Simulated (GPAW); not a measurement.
# A resonance of the P K edge of GaP (F-43m) against bond length

The cell was scaled uniformly, with the atoms at fixed fractional places, and the P K spectrum of atom 2 (4 Ga at 2.36 Å (tetrahedral, site symmetry -43m) at V × 1) was computed each time (GPAW, PBE, full core hole (charged cell), 8-atom cell with 5.5 Å between holes, 5×5×5 k points, dipole transitions, Gaussian full width 0.9 eV up to 4 eV, rising linearly to 3.5 eV at 25 eV). One of the maxima over 12 eV that can be followed through the series is drawn at random; its energy counts from each run's own zero, the lowest empty level, and is refined by a parabola through three grid points.

| volume | nearest distance R (Å) | maximum (eV) |
| --- | --- | --- |
| V × 0.94 | 2.312 | 13.13 |
| V × 0.97 | 2.336 | 12.94 |
| V × 1 | 2.360 | ? |
| V × 1.03 | 2.384 | 12.72 |
| V × 1.06 | 2.406 | 12.67 |

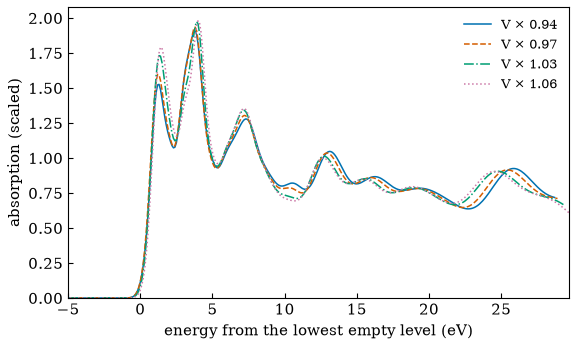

The spectra of the runs whose value is given.

**Question.** A scattering resonance should follow E = a + b/R². Fit this to the given rows and predict the maximum at V × 1.

With x = 1/R²: 0.18708, 0.18325, 0.17595 and 0.17275 Å⁻², mean 0.17976; the mean of E is 12.865 eV. Σ(x − x̄)(E − Ē) = 0.004121 and Σ(x − x̄)² = 0.0001294, so b = 31.8 eV Å² and a = 12.865 − 31.8 × 0.17976 = 7.14 eV. The line passes the given rows within 0.04 eV. At R = 2.360 Å, x = 0.17955 and E = 12.86 eV. The run gives 12.81 eV: the interpolation misses by +0.05 eV, against a total move of 0.46 eV over the series. The offset a shouldn't be read as the rule's energy origin: the zero itself moves with volume. Over so small a range of R any smooth trend fits this form. The holes are only 5.5 Å apart, so the shape is probably not converged with cell size; no larger cell was run here. The mesh is coarse (0.23 Å⁻¹ between points), so small maxima may be mesh ripples.

Measured cost of this study's runs, whether or not they are used above (GPAW, PBE, GaP, cutoff 430 eV), all on 4 MPI ranks of Intel Xeon Platinum 8488C (Sapphire Rapids), shared host:

| run | atoms | k-mesh | spectrum's k-mesh | empty bands | core hole | wall time |
| --- | --- | --- | --- | --- | --- | --- |
| SCF | 2 | 8×8×8 | – | – | – | 4.2 s |
| core-level spectrum | 8 | 3×3×3 | 5×5×5 | 99 | FCH | 23 s |
| core-level spectrum | 8 | 3×3×3 | 5×5×5 | 93 | FCH | 23 s |
| core-level spectrum | 8 | 3×3×3 | 5×5×5 | 96 | FCH | 22 s |
| core-level spectrum | 8 | 3×3×3 | 5×5×5 | 102 | FCH | 23 s |
| core-level spectrum | 8 | 3×3×3 | 5×5×5 | 105 | FCH | 27 s |

[Hosts, paths, dates, database ids (printed as entryN), source tags and the programs' standing remarks are cut or masked in the printed files.]

[Lists of maxima count a maximum above −3 eV only where it reaches 4 % of the highest in the window and stands out from its surroundings by 2 % of it (1.5 % where it reaches 55 %); shoulders and weaker maxima are passed over, and of the rest the first, up to two pre-edge ones and the few strongest are named.]
